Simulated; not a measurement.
Consider MgPb$_{2}$N$_{2}$.

The calculation's input:

```
crystal:
  lattice:
    - [3.391744212, 0.0, 0.0]
    - [-1.695872106, 2.9373366507, 0.0]
    - [0.0, 0.0, 9.2349600287]
  atoms:
    - { symbol: Mg, position: [0.0, 0.0, 0.0] }
    - { symbol: Pb, position: [0.6666666667, 0.3333333333, 0.28655] }
    - { symbol: Pb, position: [0.3333333333, 0.6666666667, 0.71345] }
    - { symbol: "N", position: [0.6666666667, 0.3333333333, 0.861821] }
    - { symbol: "N", position: [0.3333333333, 0.6666666667, 0.138179] }
basis:
  ecutwfc: 420
kpoints:
  mp_grid: { grid: [9, 9, 4] }
hamiltonian:
  xc: pbe
  dispersion: d3bj
scf:
  occupations: { method: gaussian, width: 0.05 }
output:
  forces: true
  stress: true
  eigenvalues: true
  write_density: true
  write_potential: true
  elf: true
  volumetric_format: npy
```

Command:

```sh
dft run input.yaml --threads 1 --pin off --max-ram 1228MiB --backend cpu --events-out ev --progress --plain --runs-dir out
```

Below, planes, directions and counts refer to the conventional cell (a = 3.39 Å, b = 3.39 Å, c = 9.23 Å, α = 90.00°, β = 90.00°, γ = 120.00°).

Space group P-3m1; a structure from a database of computed crystals, not necessarily the ambient phase; computed pressure about −3 GPa in this cell.

These are results of DFT PBE+D3(BJ), scalar-relativistic, plane waves, PAW, not measurements.

Question: What will maps of the valence pseudo-density and electron localisation function show?

Answer: Mg–N (2.34 Å): ρ is about 0.24 e/Å³ halfway; the ELF peaks at about 0.85 in the valence shell of N, 0.7 Å from its nucleus, and is about 0.45 at the midpoint (a closed-shell, largely ionic contact).

Question: Does the calculation make it a metal, or give it a gap?

Answer: It is gapped, with a Kohn–Sham gap of 0.63 eV on the k-point mesh, an upper bound to the gap of this method.

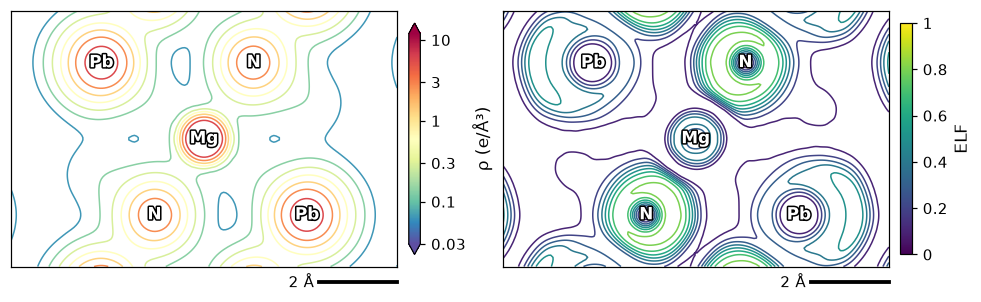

Computed valence pseudo-density and electron localisation function on the (110) plane of the conventional cell, in this order. 

The density is the valence pseudo-density of a PAW calculation; it isn't the true density close to the nuclei.

Time and hardware: the PBE+D3(BJ) single point behind this (5 atoms in its input) needed 9.3 s (wall time) on one thread (processor not recorded). The program was a development build.
